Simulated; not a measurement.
# Formation energy of O_i in LiMgVO₄

An O interstitial, placed in a void with 5 neighbours (O_i) in LiMgVO₄ (Cmcm), in a supercell of 56 atoms. The total energies were computed with r²SCAN, at geometries from PBEsol. Formation energies are given with chemical potentials of the pure elements. For O this is the O-rich limit, where the defect costs the least; other conditions shift all charge states alike. The solid line is the lowest formation energy, dotted lines continue each charge state, and the slope is the charge.

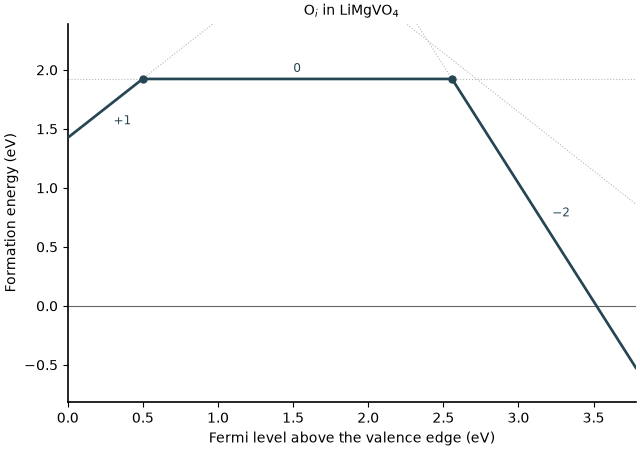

**Which charge state is the lowest with the Fermi level 1.5 eV above the valence edge, and what does the defect cost there?** 0, at 1.92 eV.

**Where is the level ε(0/−2)?** 2.56 eV above the valence edge, which is 1.22 eV below the conduction edge.

**Does it act as a donor or an acceptor when the Fermi level is in the middle of the gap?** Neither: it is neutral there.

Where a line runs below zero the crystal would take up the defect until the Fermi level has moved. Charge states from +1 to −2 were run. Only this site was run; in some charge states another one may be lower. Charged states carry corrections for the periodic images and the potential's zero, of up to 0.58 eV. The gap is 3.78 eV in r²SCAN, as a rule still less than the measured one. Whether LiMgVO₄ takes this structure at room conditions isn't tested here.

Wall times in the study that this comes from, which may hold more runs than are used here, all on 4 threads of Intel Xeon 6975P-C (Granite Rapids), shared host:

| run | level | formula | atoms | charge | k-mesh | cutoff | wall time |
| --- | --- | --- | --- | --- | --- | --- | --- |
| SCF | r2SCAN | Li8Mg8V8O33 | 57 | -2 | 1×1×1 | 500 eV | 14 s |
| SCF and fields at the nuclei | r2SCAN, spin-polarised | Li8Mg8V8O33 | 57 | -2 | 1×1×1 | 500 eV | 44 s |
| SCF and fields at the nuclei | r2SCAN, spin-polarised | Li8Mg8V8O33 | 57 | -1 | 1×1×1 | 500 eV | 37 s |
| SCF | r2SCAN | Li8Mg8V8O33 | 57 | 0 | 1×1×1 | 500 eV | 13 s |
| SCF and fields at the nuclei | r2SCAN, spin-polarised | Li8Mg8V8O33 | 57 | 0 | 1×1×1 | 500 eV | 42 s |
| SCF and fields at the nuclei | r2SCAN, spin-polarised | Li8Mg8V8O33 | 57 | +1 | 1×1×1 | 500 eV | 41 s |
| SCF | r2SCAN | LiMgVO4 | 56 | 0 | 1×1×1 | 500 eV | 6.9 s |
| SCF and bands | r2SCAN | LiMgVO4 | 14 | 0 | 6×6×5 | 500 eV | 15 s |
| place-levels (post-processing) | r2SCAN | Li8Mg8V8O33 | 57 | 0 | – | – | 0.27 s |

Each time is that of one step. Some steps read the files of earlier runs, which need not all be listed here.
